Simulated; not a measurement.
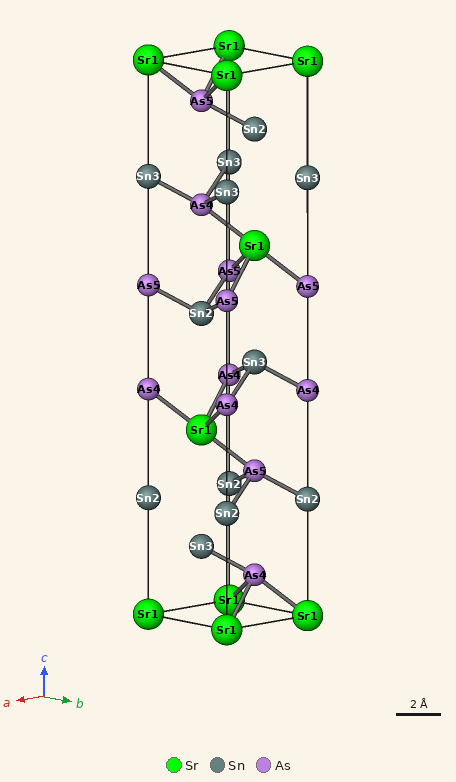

Fig. 1: The input geometry (ball-and-stick view of the cell 3 times as large as that of the calculation, set on its symmetry axes, seen at an oblique angle; atoms are numbered from 1 in the order of the input). Near neighbours in the crystal (not all of them lie inside the picture): Sr has 6 As at 3.17 Å; Sn has 3 As at 2.82 Å; As has 3 Sn at 2.82 Å and 3 Sr at 3.17 Å.

## Band-structure calculation of SrSn2As2

System: SrSn2As2 (R-3m, 5 atoms in the cell).
Method: DFT PBE, scalar-relativistic, plane waves, PAW, no spin polarisation.

The structure derives from an entry of the Crystallography Open Database. Figures and captions count atoms from 1; the log counts them from 0 in places.

Input
```yaml
crystal:
  lattice:
    - [2.1369967432, 1.2337956449, 9.0832181809]
    - [-2.1369967432, 1.2337956449, 9.0832181809]
    - [0.0, -2.4675912898, 9.0832181809]
  atoms:
    - { symbol: Sr, position: [0.0, 0.0, 0.0] }
    - { symbol: Sn, position: [0.2100410455, 0.2100410455, 0.2100410455] }
    - { symbol: Sn, position: [0.7899589545, 0.7899589545, 0.7899589545] }
    - { symbol: As, position: [0.4061921915, 0.4061921915, 0.4061921915] }
    - { symbol: As, position: [0.5938078085, 0.5938078085, 0.5938078085] }
basis:
  ecutwfc: 420
kpoints:
  mp_grid: { grid: [12, 12, 12] }
  band_path:
    path:
      - [[0.0, 0.0, 0.0], [0.5, 0.5, 0.5], [0.82103303, 0.17896697, 0.5]]
      - [[0.5, -0.17896697, 0.17896697], [0.5, 0.0, 0.0], [0.0, 0.0, 0.0], [0.33948348, -0.33948348, 0.0]]
      - [[0.66051652, 0.0, 0.33948348], [0.5, 0.0, 0.5], [0.0, 0.0, 0.0]]
    npoints: 14
hamiltonian:
  xc: pbe
scf:
  occupations: { method: gaussian, width: 0.01 }
  n_extra_bands: 12
output:
  forces: true
  stress: true
  eigenvalues: true
  populations: true
  dos: { projected: true, de: 0.02, nscf_kmesh: { grid: [18, 18, 18] } }
  bader: true
  write_density: true
  write_potential: true
  elf: true
  volumetric_format: npy
```

Launched with:
```bash
dft run input.yaml --threads 2 --pin off --max-ram 5120MiB --backend cpu --events-out ev --progress --plain --runs-dir out
```

Log
```
basis.fft_grid_basis auto: the FFT boxes are laid along the combinations [[1, -1, 0], [0, 1, 0], [0, -1, 1]] of the cell's own vectors, 4.274, 9.412 and 4.274 Å long. The dense box has 30×64×30 points. Along the cell's own vectors, as sized, it would have 64×64×64, 4.55 times as many. Of the 12 symmetry operations that the crystal satisfies within crystal.symmetry.tolerance (time reversal apart; of a slab, those that keep its plane) the dense box along the cell's own vectors carries 12, and the one as laid loses 8 of those. basis.fft_grid_basis: typed keeps the cell's own vectors: state it where this run's energies or levels are differenced outside the engine with another run's, or held beside a run that keeps those vectors. Those combinations have planes normal to reciprocal vector 3, as the cell's own vectors have. Each planar average written beside output.write_density, output.write_potential has a row for each plane of the box: 30. The volumetric files lie along those combinations, not along the cell's own vectors: a cube or XSF file states them, and fields.json those of NumPy files.
scf.n_extra_bands = 12 over 34 filled bands (N_el = 68.0): the run solves 46 bands
Engine: dft, x86_64-unknown-linux-gnu
Pseudopotentials: kind: paw
Pseudopotential: Sr, paw, valence charge 10, recommended cutoff 420 eV (normal), Sr.paw
Pseudopotential: Sn, paw, valence charge 14, recommended cutoff 420 eV (normal), Sn.paw
Pseudopotential: As, paw, valence charge 15, recommended cutoff 420 eV (normal), As.paw
Functional definition: PBE
  parameter kappa = 0.804
  parameter beta = 0.06672455060314922
  exchange = pbe_x(kappa = kappa, mu = beta*pi^2/3)
  correlation = pbe_c(beta = beta)
Crystal: 5 atoms, lattice volume = 143.694 Å³
Basis set: ecut = 420 eV, 2821 PW (Γ), FFT grids on a1−a2, a2, −a2+a3, exchange–correlation on 60×128×60 points (8 copies of the dense FFT grid, shifted against one another)
Bands: 46, of which v1, the nominal top of the filled ones, is band 34 counted from 1 (33 counted from 0)
Symmetry: 12 space group operations
Space group: R-3m (ITA 166), of the structure as read, at distance tolerance 5.2e-5 Å
k-points: 189 of 1728
Non-local potential: Sr, projectors of the file, l = 0: 3, l = 1: 2, l = 2: 2
Non-local potential: Sn, projectors of the file, l = 0: 2, l = 1: 2, l = 2: 2, l = 3: 2
Non-local potential: As, projectors of the file, l = 0: 2, l = 1: 2, l = 2: 3, l = 3: 1
PAW form: soft (Blöchl's): semilocal exchange-correlation on the pseudo side does not see the compensation charge
PAW one-centre angular grid: Sr, 110 points (default); XC on 64 Gauss nodes
PAW one-centre angular grid: Sn, 590 points (default); XC on 64 Gauss nodes
PAW one-centre angular grid: As, 590 points (default); XC on 64 Gauss nodes
Initial density: superposition of atomic densities (neutral atoms: chi_scale 0, normalization atom), corrected by the library's trained network
Initial wavefunctions: pseudopotential atomic-orbital guess
Functional: x = pbe(κ = 0.804, μ = 0.2195149727645171), c = pbe(β = 0.06672455060314922)
SCF iter   1: F=—  HF=-25307.698304 eV  |F-HF|=—  |Δ(HF+E_count)|=         —  Δρ=1.62e-3  dr2=8.26e-3  ethr=1.77e-3  ⟨swp⟩=8.1  Hψ=42045  notcnv=0  defer=87
preconditioner: auto → Resta (q_TF=auto, 2.408 Å⁻¹)  ε∞=3.5  [insulator: Δε(μ)=0.130 eV  Ē_g=8.687 eV  σ=0.010 eV  W_gap=1.00  n_scr=36 (ndim 8)  ℏωp=13.9 eV  f_vac=0.001  D(μ)=0.00/eV (n_scr^D=0)  ε∞_Penn≈3.5]
SCF iter   2: F=—  HF=-25307.698094 eV  |F-HF|=—  |Δ(HF+E_count)|=   2.10e-4  Δρ=1.05e-3  dr2=6.31e-3  ethr=1.22e-5  ⟨swp⟩=3.0  Hψ=17167  notcnv=0  defer=1119
SCF iter   3: F=—  HF=-25307.697290 eV  |F-HF|=—  |Δ(HF+E_count)|=   8.03e-4  Δρ=5.33e-4  dr2=7.99e-4  ethr=9.28e-6  ⟨swp⟩=2.4  Hψ=9846  notcnv=0  defer=1119
SCF iter   4: F=—  HF=-25307.697309 eV  |F-HF|=—  |Δ(HF+E_count)|=   1.82e-5  Δρ=1.95e-4  dr2=4.00e-4  ethr=1.17e-6  ⟨swp⟩=2.0  Hψ=10357  notcnv=0  defer=1119
SCF iter   5: F=—  HF=-25307.697251 eV  |F-HF|=—  |Δ(HF+E_count)|=   5.72e-5  Δρ=5.31e-5  dr2=7.91e-6  ethr=5.88e-7  ⟨swp⟩=2.0  Hψ=8533  notcnv=0  defer=1119
SCF iter   6: F=—  HF=-25307.697260 eV  |F-HF|=—  |Δ(HF+E_count)|=   8.63e-6  Δρ=1.90e-5  dr2=8.74e-7  ethr=1.16e-8  ⟨swp⟩=2.0  Hψ=13816  notcnv=0  defer=1119
SCF iter   7: F=—  HF=-25307.697260 eV  |F-HF|=—  |Δ(HF+E_count)|=   1.41e-7  Δρ=7.43e-6  dr2=1.84e-7  ethr=1.29e-9  ⟨swp⟩=2.0  Hψ=13812  notcnv=0  defer=1119
SCF iter   8: F=-25307.697260 eV  HF=-25307.697260 eV  |F-HF|=4.54e-9  |Δ(HF+E_count)|=   5.94e-8  Δρ=2.82e-6  dr2=2.52e-8  ethr=1.47e-10  ⟨swp⟩=15.8  Hψ=66471  notcnv=0
SCF 1 converged in 8 iterations: F = -25307.697260 eV  dr2 = 2.52e-8
  greatest PAW one-centre occupation: 0.999 electrons in one spin orbital (limit 2), on the As atom at site 4 (counted from 0), in its partial waves of l = 2
```

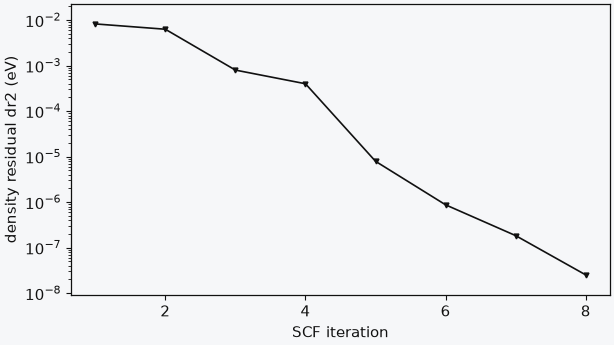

Fig. 2: Convergence of the self-consistent field: density residual dr2 against the SCF iteration. The residual falls at every step.

```
NSCF: frozen V_eff on 101 k-points
NSCF: frozen V_eff on 580 k-points
SCF converged after 8 iterations
Free energy (F): -25307.697260 eV
Harris-Foulkes:  -25307.697260 eV  (|F-HF|=4.54e-9)
Internal energy: -25307.697260 eV  (E = F + TS)
E sigma→0 (E₀):  -25307.697260 eV
Fermi energy:    9.299204 eV
--- Per-component energies (eV) ---
  E_band       = -799.531851
  E_kinetic    = 822.974640
  E_local      = -6486.595242  (includes V_loc(G=0)·N_el)
  E_nonlocal   = -1204.813184
  E_hartree    = 3432.483841
  E_xc         = -1097.469869
  E_vxc        = -513.113152  (∫ρ·V_xc dr)
  E_paw        = -14635.088070  (= ΣΔE_a)
  E_vpaw       = -282.955931  (= ΣTr[D̂ρ^β])
  E_aug_tail   = 0.000014  (compensation charges beyond the density's cutoff)
  E_ewald      = -6139.189389
  E_smearing   = -0.000000  (= −TS)
  E_closure    = 0.000000  (closes the sum)
  Σ components = -25307.697260   (vs F -25307.697260, Δ=0.00e0)
--- Forces (eV/Å), atoms counted from 1 ---
  atom   1  Sr    -0.00000000    -0.00000000     0.00000000
  atom   2  Sn     0.00000000    -0.00000000    -0.00206425
  atom   3  Sn    -0.00000000     0.00000000     0.00206425
  atom   4  As     0.00000000    -0.00000000    -0.00188565
  atom   5  As    -0.00000000     0.00000000     0.00188565
  max |Σ_I F_I| component: 5.78e-19 eV/Å
--- Stress (GPa, compression-positive) ---
        0.003280       0.000000       0.000000
        0.000000       0.003280       0.000000
        0.000000       0.000000       0.003282
  P = ⅓ Tr σ = 0.0033 GPa (0.033 kbar)
--- Band table (eV; the first three rows and the last of 189) ---
  k-point 0: bands = ["-26.5829", "-26.2552", "-26.2552", "-26.2551", "-26.2551", "-26.2272", "-26.2272", "-26.2271", "-26.2271", "-26.2135", "-26.2135", "-12.6243", "-12.6243", "-12.5946", "-12.5946", "-12.5753", "-12.5569", "-12.5569", "-12.5404", "-12.5305", "-12.5305", "-8.7205", "-8.5491", "-8.5491", "-2.8638", "-2.3080", "1.5732", "4.4124", "6.8079", "7.4895", "7.4895", "7.9014", "7.9014", "9.2030", "9.3604", "10.3831", "10.3831", "11.7666", "12.0070", "12.1273", "12.1273", "12.3432", "12.3432", "14.0530", "14.0530", "14.4868"]
  k-point 1: bands = ["-26.5824", "-26.2551", "-26.2551", "-26.2551", "-26.2550", "-26.2272", "-26.2272", "-26.2271", "-26.2270", "-26.2135", "-26.2135", "-12.6241", "-12.6237", "-12.5948", "-12.5932", "-12.5740", "-12.5577", "-12.5575", "-12.5421", "-12.5304", "-12.5302", "-8.7159", "-8.5636", "-8.5520", "-2.8002", "-2.2678", "1.6108", "4.2635", "6.7004", "7.3538", "7.4487", "7.4488", "7.7102", "9.1501", "9.7572", "10.5292", "10.6366", "11.5341", "11.8330", "11.9943", "12.0789", "12.4277", "12.5608", "13.9956", "14.2411", "14.8211"]
  k-point 2: bands = ["-26.5812", "-26.2551", "-26.2550", "-26.2550", "-26.2547", "-26.2272", "-26.2272", "-26.2271", "-26.2266", "-26.2134", "-26.2134", "-12.6234", "-12.6223", "-12.5954", "-12.5892", "-12.5702", "-12.5603", "-12.5590", "-12.5458", "-12.5304", "-12.5295", "-8.7035", "-8.6025", "-8.5599", "-2.6151", "-2.1517", "1.7011", "3.8549", "6.0321", "7.0641", "7.2979", "7.3531", "7.4041", "8.6021", "10.1796", "10.7680", "10.9897", "11.1242", "11.8219", "11.8317", "12.1952", "12.6474", "13.1416", "14.3161", "14.7739", "15.2197"]
  k-point 188: bands = ["-26.5829", "-26.2552", "-26.2552", "-26.2551", "-26.2551", "-26.2272", "-26.2272", "-26.2271", "-26.2271", "-26.2135", "-26.2135", "-12.6243", "-12.6243", "-12.5946", "-12.5946", "-12.5753", "-12.5569", "-12.5569", "-12.5405", "-12.5305", "-12.5305", "-8.7207", "-8.5491", "-8.5491", "-2.6312", "-2.5913", "1.8584", "3.8421", "7.4804", "7.4804", "7.7118", "7.9010", "7.9010", "8.5733", "9.3723", "10.8054", "10.8054", "11.1396", "11.2958", "11.2958", "12.2692", "12.2692", "12.8528", "14.8110", "15.0932", "15.0932"]
--- Löwdin populations: 5 sites ---
  site symbol       q [e]
     0     Sr      8.4253
     1     Sn     13.7975
     2     Sn     13.7975
     3     As     15.8100
     4     As     15.8100
  spilling = 0.005290 (of n_electrons = 68.000000)
--- Bader charges: 5 sites ---
  site symbol  charge [e]  shift [e]
     0     Sr      1.3539     0.0000
     1     Sn      0.4813     0.0000
     2     Sn      0.4813     0.0000
     3     As     -1.1582     0.0000
     4     As     -1.1582     0.0000
  estimated error of the sums over rays = 4.0e-4 e
```

File bader_charges.tsv
```
# site	symbol	x_ang	y_ang	z_ang	partial_charge_e	electrons	volume_ang3	relative_density_drop	shared_charge_e	partial_wave_shift_e
# quadrature_error_electrons = 4.0e-4
0	Sr	0.0000	0.0000	0.0000	1.35386	36.64614	20.54	-	1.35386	0.00000
1	Sn	0.0000	0.0000	5.7235	0.48128	49.51872	27.66	-	0.48128	0.00004
2	Sn	0.0000	0.0000	21.5261	0.48125	49.51875	27.66	-	0.48125	0.00004
3	As	0.0000	0.0000	11.0686	-1.15818	34.15818	33.92	-	-1.15818	0.00004
4	As	0.0000	0.0000	16.1811	-1.15821	34.15821	33.92	-	-1.15821	0.00004
```

File populations.tsv
```
# site	symbol	l	j	q
# orbitals = lowdin
# n_electrons = 68.000000
# spilling = 0.005290
0	Sr	0_4S	-	1.975576
0	Sr	0_5S	-	0.469477
0	Sr	1_4P	-	5.980257
1	Sn	0_5S	-	1.690627
1	Sn	1_5P	-	2.110990
1	Sn	2_4D	-	9.995902
2	Sn	0_5S	-	1.690627
2	Sn	1_5P	-	2.110990
2	Sn	2_4D	-	9.995902
3	As	0_4S	-	1.726693
3	As	1_4P	-	4.084320
3	As	2_3D	-	9.998939
4	As	0_4S	-	1.726693
4	As	1_4P	-	4.084320
4	As	2_3D	-	9.998939
```

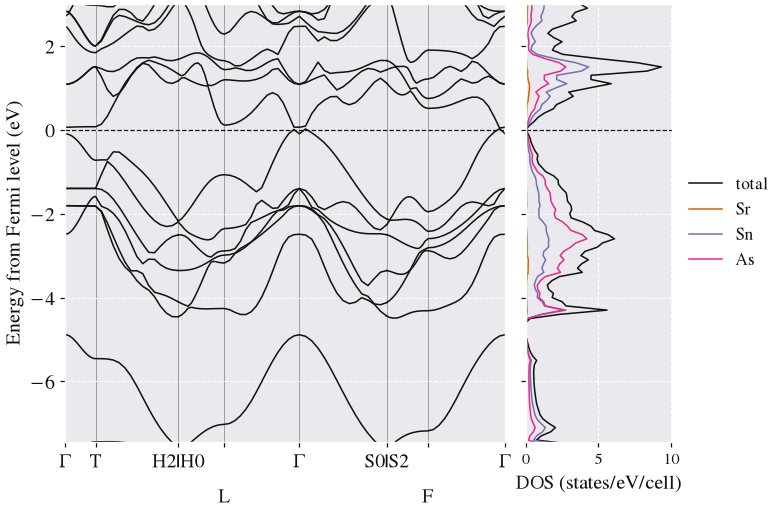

Fig. 3: Band structure along Γ–T–H2|H0–L–Γ–S0|S2–F–Γ and density of states (projected on Löwdin-orthogonalised atomic shells), with energies from the Fermi level.

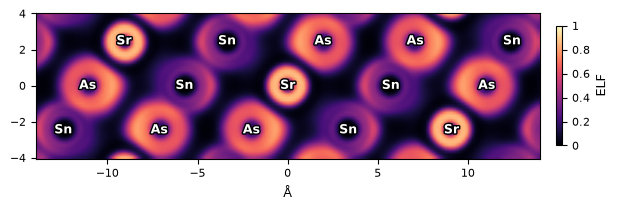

Fig. 4: ELF on the (110) plane of the conventional cell. Atoms in the plane: Sr, Sn and As. Sn–As (2.82 Å): the ELF is about 0.55 at the midpoint. Sr–As (3.17 Å): the ELF peaks at about 0.70 in the valence shell of As, 1.1 Å from its nucleus, and drops to about 0.10 between the two atoms, which marks a largely ionic contact. The strong features right at Sr lie inside the PAW spheres (semicore, d or f shells) and say nothing about bonding. In a PAW calculation such maps are meaningful between the atoms, not at the nuclei.

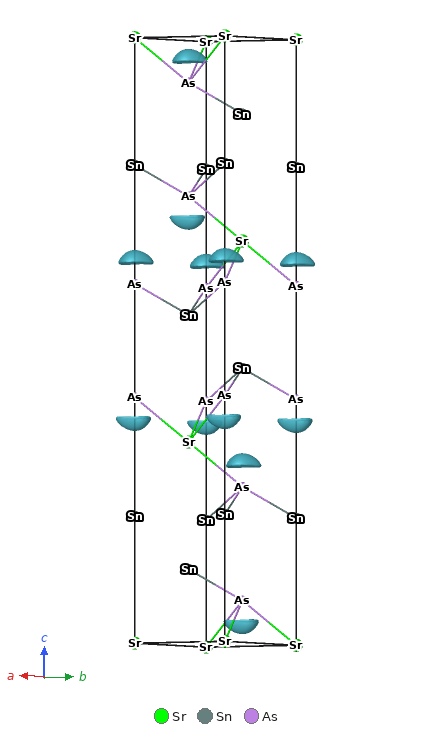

Fig. 5: Isosurface of the electron localisation function at 0.75 (cyan), seen at an oblique angle. Core shells and regions of very low density are left out. Sticks mark near contacts. The outline is the cell set on symmetry axes. Values along the shortest contacts: Sn–As (2.82 Å): the ELF is about 0.55 at the midpoint.

Key numbers

- outcome: converged
- space group (tolerance 0.01 Å): R-3m (166)
- electrons treated: 68
- free energy: −25307.6973 eV
- Fermi energy: 9.299 eV
- gap on the k-point mesh: 0.12 eV
- gap on the band path: 0.01 eV
- pressure: 0.00 GPa
- largest force (length of the vector): 0.002 eV/Å
- hardware: 2 threads of Intel Xeon @ 2.70GHz, 189 GiB of memory available, shared host
- wall time: 2.9 min (CPU time 5.8 min)
- peak memory: 2.1 GiB
